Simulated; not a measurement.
## B6P6H (charge +1): single-point calculation

- system: B6P6H (defect cell, 13 atoms in the cell, total charge +1)
- method: DFT PBEsol, scalar-relativistic, plane waves, PAW, no spin polarisation

The structure derives from a Materials Project entry. Figures and captions count atoms from 1; the log counts them from 0 in places.

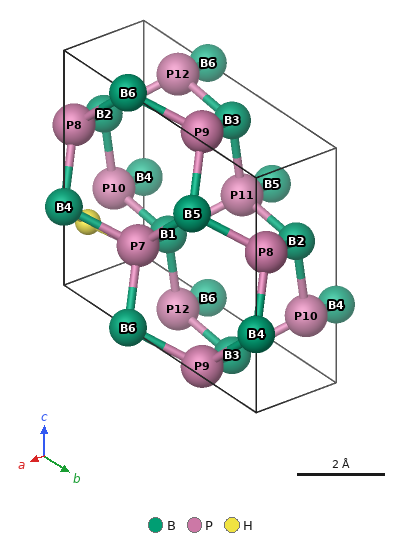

Fig. 1: The structure (ball-and-stick view of the cell of the calculation, seen slightly off an axis; atoms are numbered from 1 in the order of the input).

### The input
```yaml
crystal:
  lattice:
    - [0.0, 0.0, 5.2744374064]
    - [4.7689499976, -2.7533545648, 0.0]
    - [0.0, 5.5067091297, 0.0]
  atoms:
    - { symbol: B, position: [0.5004522514, 0.3333333333, 0.3333333333] }
    - { symbol: B, position: [0.5004522514, 0.0, 0.6666666667] }
    - { symbol: B, position: [0.5004522514, 0.6666666667, 1.0] }
    - { symbol: B, position: [0.0004522514, 1.0, 0.3333333333] }
    - { symbol: B, position: [0.0004522514, 0.6666666667, 0.6666666667] }
    - { symbol: B, position: [0.0004522514, 0.3333333333, 1.0] }
    - { symbol: P, position: [0.8745477486, 0.3333333333, 0.3333333333] }
    - { symbol: P, position: [0.8745477486, 0.0, 0.6666666667] }
    - { symbol: P, position: [0.8745477486, 0.6666666667, 1.0] }
    - { symbol: P, position: [0.3745477486, 1.0, 0.3333333333] }
    - { symbol: P, position: [0.3745477486, 0.6666666667, 0.6666666667] }
    - { symbol: P, position: [0.3745477486, 0.3333333333, 1.0] }
    - { symbol: H, position: [-0.1662144153, 1.0555555556, 0.2777777778] }
total_charge: 1
basis:
  ecutwfc: 420
kpoints:
  mp_grid: { grid: [4, 6, 6] }
hamiltonian:
  xc: pbesol
  pseudopotentials: { kind: paw }
scf:
  occupations: { method: gaussian, width: 0.05 }
output:
  forces: true
  stress: true
  eigenvalues: true
  write_density: true
  write_potential: true
  elf: true
  volumetric_format: npy
```

Launch command:
```bash
dft run input.yaml --threads 4 --pin off --max-ram 8192MiB --backend cpu --events-out ev --progress --plain --runs-dir out
```

### What the program printed
```
Engine: dft, aarch64-unknown-linux-gnu
Pseudopotentials: kind: paw
Pseudopotential: B, paw, valence charge 3, recommended cutoff 420 eV (normal), B.paw
Pseudopotential: P, paw, valence charge 5, recommended cutoff 420 eV (normal), P.paw
Pseudopotential: H, paw, valence charge 1, recommended cutoff 420 eV (normal), H.paw
Functional definition: PBEsol
  exchange = pbesol_x
  correlation = pbesol_c
Crystal: 13 atoms, lattice volume = 138.513 Å³
Basis set: ecut = 420 eV, 2687 PW (Γ), exchange–correlation on 72×80×80 points (8 copies of the dense FFT grid, shifted against one another)
Bands: 37, of which v1, the nominal top of the filled ones, is band 24 counted from 1 (23 counted from 0)
Symmetry: 1 space group operations
Space group: P1 (ITA 1), of the structure as read, at distance tolerance 5.2e-5 Å
k-points: 76 of 144 (time reversal used)
Non-local potential: B, projectors of the file, l = 0: 2, l = 1: 2, l = 2: 1
Non-local potential: P, projectors of the file, l = 0: 2, l = 1: 2, l = 2: 2
Non-local potential: H, projectors of the file, l = 0: 2, l = 1: 1
PAW form: soft (Blöchl's): semilocal exchange-correlation on the pseudo side does not see the compensation charge
PAW frozen core: B, regenerated for the run's functional, and the local potential with it (the file was generated under x = pbe(κ = 0.804, μ = 0.2195149727645171), c = pbe(β = 0.06672455060314922))
PAW frozen core: P, regenerated for the run's functional, and the local potential with it (the file was generated under x = pbe(κ = 0.804, μ = 0.2195149727645171), c = pbe(β = 0.06672455060314922))
PAW one-centre angular grid: B, 110 points (default); XC on 64 Gauss nodes
PAW one-centre angular grid: P, 110 points (default); XC on 64 Gauss nodes
PAW one-centre angular grid: H, 110 points (default); XC on 64 Gauss nodes
Initial density: superposition of atomic densities (neutral atoms scaled as one to the charged cell's electrons: chi_scale 0, normalization atom), corrected by the library's trained network
Initial wavefunctions: pseudopotential atomic-orbital guess
Functional: x = pbesol(κ = 0.804, μ = 0.12345679012345678), c = pbesol(β = 0.046)
SCF iter   1: F=—  HF=-5383.590242 eV  |F-HF|=—  |Δ(HF+E_count)|=         —  Δρ=6.76e-3  dr2=1.59e-1  ethr=1.77e-3  ⟨swp⟩=7.1  Hψ=15685  notcnv=0  defer=84
preconditioner: auto → Resta (q_TF=auto, 2.287 Å⁻¹)  ε∞=5.0  [insulator: Δε(μ)=0.453 eV  Ē_g=10.933 eV  σ=0.050 eV  W_gap=1.00  n_scr=26 (ndim 8)  ℏωp=21.9 eV  f_vac=0.000  D(μ)=0.00/eV (n_scr^D=0)  ε∞_Penn≈5.0]
SCF iter   2: F=—  HF=-5383.548590 eV  |F-HF|=—  |Δ(HF+E_count)|=   4.17e-2  Δρ=3.56e-3  dr2=3.68e-2  ethr=3.31e-4  ⟨swp⟩=2.0  Hψ=3931  notcnv=0  defer=454
SCF iter   3: F=—  HF=-5383.535902 eV  |F-HF|=—  |Δ(HF+E_count)|=   1.27e-2  Δρ=7.33e-4  dr2=1.03e-3  ethr=7.66e-5  ⟨swp⟩=2.1  Hψ=4467  notcnv=0  defer=467
SCF iter   4: F=—  HF=-5383.535631 eV  |F-HF|=—  |Δ(HF+E_count)|=   2.71e-4  Δρ=1.93e-4  dr2=7.27e-5  ethr=2.14e-6  ⟨swp⟩=2.3  Hψ=3871  notcnv=0  defer=467
SCF iter   5: F=—  HF=-5383.535632 eV  |F-HF|=—  |Δ(HF+E_count)|=   1.09e-6  Δρ=4.39e-5  dr2=2.94e-6  ethr=1.52e-7  ⟨swp⟩=2.6  Hψ=4624  notcnv=0  defer=469
SCF iter   6: F=—  HF=-5383.535633 eV  |F-HF|=—  |Δ(HF+E_count)|=   5.83e-7  Δρ=8.71e-6  dr2=1.08e-7  ethr=6.13e-9  ⟨swp⟩=2.8  Hψ=4131  notcnv=0  defer=469
SCF iter   7: F=-5383.535633 eV  HF=-5383.535633 eV  |F-HF|=1.25e-9  |Δ(HF+E_count)|=   3.15e-8  Δρ=1.98e-6  dr2=5.83e-9  ethr=2.08e-10  ⟨swp⟩=17.0  Hψ=22757  notcnv=0
SCF 1 converged in 7 iterations: F = -5383.535633 eV  dr2 = 5.83e-9
  greatest PAW one-centre occupation: 0.775 electrons in one spin orbital (limit 2), on the P atom at site 6 (counted from 0), in its partial waves of l = 0
```

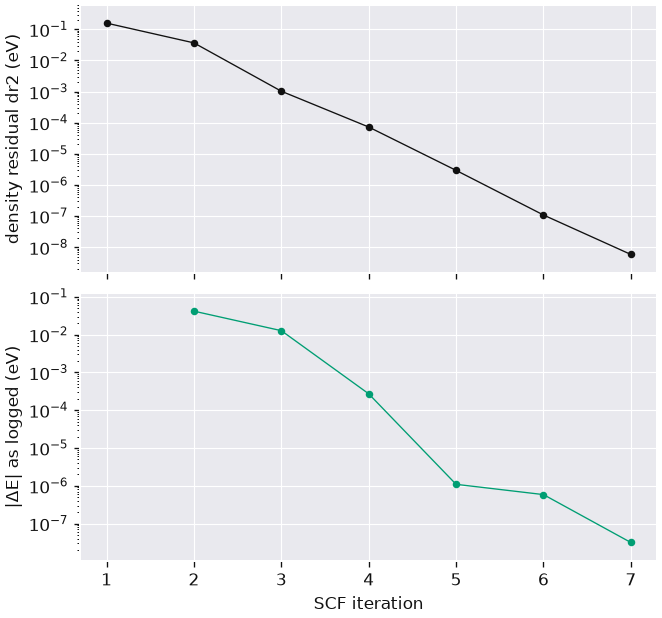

Fig. 2: Convergence of the self-consistent field: density residual dr2 and size of the energy change against the SCF iteration. The residual falls at every step.

```
SCF converged after 7 iterations
Free energy (F): -5383.535633 eV
Harris-Foulkes:  -5383.535633 eV  (|F-HF|=1.25e-9)
Internal energy: -5383.535633 eV  (E = F + TS)
E sigma→0 (E₀):  -5383.535633 eV
Entropy (-TS):   -0.000000 eV (-0.000 meV/atom)
Fermi energy:    9.951038 eV
--- Per-component energies (eV) ---
  E_band       = 128.545917
  E_kinetic    = 736.878196
  E_local      = -426.068865  (includes V_loc(G=0)·N_el)
  E_nonlocal   = 271.002408
  E_hartree    = 106.910705
  E_xc         = -566.818562
  E_vxc        = -604.427182  (∫ρ·V_xc dr)
  E_paw        = -3778.027651  (= ΣΔE_a)
  E_vpaw       = -62.658561  (= ΣTr[D̂ρ^β])
  E_aug_tail   = -0.001495  (compensation charges beyond the density's cutoff)
  E_ewald      = -1727.775212
  E_core_change = 0.364842  (= ΣΔE_core)
  E_smearing   = -0.000000  (= −TS)
  E_closure    = -0.000000  (closes the sum)
  E_deformation_potential = 16.661011  (in the stress; not in F)
  Σ components = -5383.535633   (vs F -5383.535633, Δ=0.00e0)
--- Forces (eV/Å), atoms counted from 1 ---
  atom   1  B     -0.01273053     0.00325328    -0.36159296
  atom   2  B      0.02088025     0.03952194    -0.38728971
  atom   3  B      0.03330036    -0.00641903    -0.29475079
  atom   4  B     -2.72234679     4.12175371     6.68727558
  atom   5  B     -0.10269243     0.40094959     0.48337495
  atom   6  B     -0.31780949     0.21850730     0.42646221
  atom   7  P      4.31231136    -1.74738426    -0.12016294
  atom   8  P     -0.07163173     0.09519550    -0.42727704
  atom   9  P     -1.12843480    -0.13225711    -0.32690812
  atom  10  P      0.14643898    -0.30136100     0.21687306
  atom  11  P      0.02403611     0.01569362     0.24188492
  atom  12  P     -0.00799272    -0.04086547     0.23762263
  atom  13  H     -0.17334276    -2.66657682    -6.37554269
  max |Σ_I F_I| component: 3.09e-5 eV/Å
--- Stress (GPa, compression-positive) ---
       11.847940      -2.133565      -1.641975
       -2.133565       8.238773       2.937764
       -1.641974       2.937765      10.928452
  P = ⅓ Tr σ = 10.3384 GPa (103.384 kbar)
--- Band table (eV; the first three rows and the last of 76) ---
  k-point 0: bands = ["-7.0071", "-4.0673", "-2.3440", "-1.9312", "-1.7176", "-1.4223", "-0.0563", "0.4225", "2.0656", "2.1741", "2.3843", "2.4945", "2.6126", "4.1407", "4.5583", "4.7862", "4.8493", "4.8962", "4.9149", "7.2402", "7.5706", "9.0985", "9.6491", "9.8007", "10.4971", "10.7013", "11.7430", "12.4002", "12.4695", "13.1050", "15.1800", "15.5353", "15.8715", "16.7546", "17.1583", "17.2567", "17.3085"]
  k-point 1: bands = ["-6.9038", "-4.1186", "-2.6587", "-2.4140", "-1.6252", "-1.0338", "-0.0733", "0.4870", "1.6951", "2.2204", "2.6252", "2.7875", "3.1657", "3.7439", "4.0758", "5.0050", "5.2795", "5.5428", "5.6117", "6.6075", "6.9497", "8.8145", "9.0871", "9.3756", "10.8695", "11.1334", "11.9293", "12.4541", "12.8482", "13.6820", "14.5205", "15.2546", "15.6299", "15.8150", "16.0058", "16.2871", "16.4503"]
  k-point 2: bands = ["-6.6469", "-4.4095", "-2.9262", "-2.8080", "-1.6818", "-1.0914", "0.1718", "0.8004", "1.4368", "2.0609", "2.8949", "3.3618", "3.4245", "4.2728", "4.5594", "4.8485", "5.2977", "5.8312", "6.2729", "6.5893", "6.9379", "7.4677", "8.2887", "8.6330", "11.5481", "11.8740", "12.3006", "12.5107", "12.7803", "13.2345", "14.2597", "14.4856", "15.0241", "15.2022", "15.4441", "15.6734", "15.7673"]
  k-point 75: bands = ["-6.2262", "-3.8567", "-3.5527", "-3.3811", "-2.5422", "-1.8195", "-0.4974", "0.9072", "2.1891", "3.5268", "3.8106", "3.9115", "4.5898", "5.4512", "5.5546", "5.7610", "5.9151", "5.9993", "6.1247", "6.2765", "6.3706", "6.4558", "6.4793", "6.6071", "11.0460", "11.8825", "12.2210", "12.4302", "12.8714", "13.3761", "13.4329", "13.7419", "13.9616", "14.6954", "14.7579", "14.8551", "15.8209"]
```

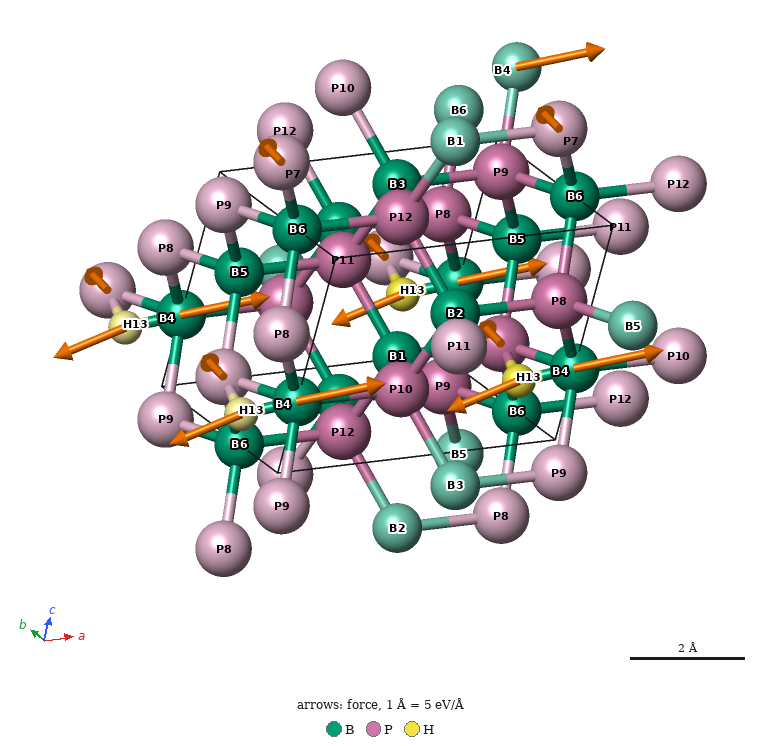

Fig. 3: Forces on the atoms as orange arrows (ball-and-stick view of the cell of the calculation, seen slightly off an axis; neighbours outside the cell are drawn fainter; atoms are numbered from 1 in the order of the input); the smallest are left out. The largest act on B4 (8.31 eV/Å); H13 (6.91 eV/Å); P7 (4.65 eV/Å). The geometry is not a stationary point of this energy.

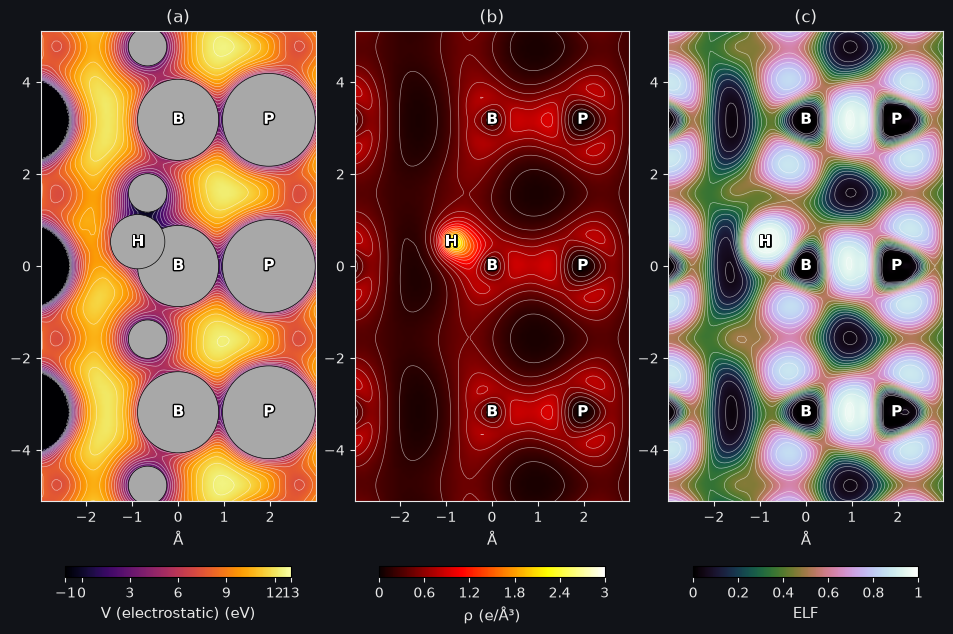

Fig. 4: (a) electrostatic potential energy of an electron; (b) valence charge density (pseudo); (c) ELF on the (011) plane of the calculation cell. Grey discs, where drawn, cover atomic cores. Away from the nuclei the density in this plane falls to 0.07 e/Å³ at its lowest. Outside the cores the potential energy rises away from the atoms and is highest about 1.9 Å from the nearest atoms; outside the discs it spans about 13 eV, and its zero is arbitrary. In a PAW calculation such maps are meaningful between the atoms, not at the nuclei.

### Results in brief

```csv
quantity,value
outcome,converged
electrons treated,48
free energy,−5383.5356 eV
Fermi energy,9.951 eV
gap on the k-point mesh,0.30 eV
pressure,10.34 GPa
largest force (length of the vector),8.314 eV/Å
hardware,"4 threads of Arm Neoverse N1, 98 GiB of memory available, shared host"
wall time,24 s (CPU time 91 s)
peak memory,0.6 GiB
```
